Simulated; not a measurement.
# Mo: vibrational heat capacity

Mo in the cubic space group Im3̄m, with a = 3.161 Å. The phonons behind the curve were computed with PBE by linear response on a 4 × 4 × 4 mesh of wavevectors (a plane-wave cutoff of 980 eV and 12 × 12 × 12 k-points).

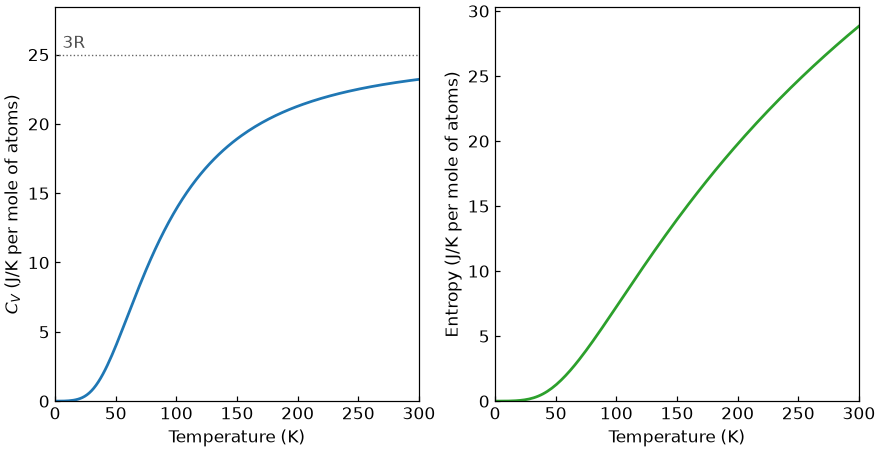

At 300 K the heat capacity is 23.2 J/K per mole of atoms, 93 % of the classical 3R = 24.9. It passes half of the classical value at 91 K. The highest phonon frequency is 263 cm⁻¹, which corresponds to 379 K: far below that temperature the stiffest modes are hardly excited. The vibrational entropy at 300 K is 28.8 J/K per mole of atoms. The calculation is harmonic and at constant volume, so a measured heat capacity at constant pressure lies somewhat higher at high temperature.

Cost of the run (DFPT phonons and electron-phonon coupling, PBE, Mo, 1 atom, k-mesh 12×12×12, cutoff 979.6 eV, q-mesh 4×4×4): 7.2 min of wall time on 4 threads of Intel Xeon Platinum 8488C (Sapphire Rapids), shared host.
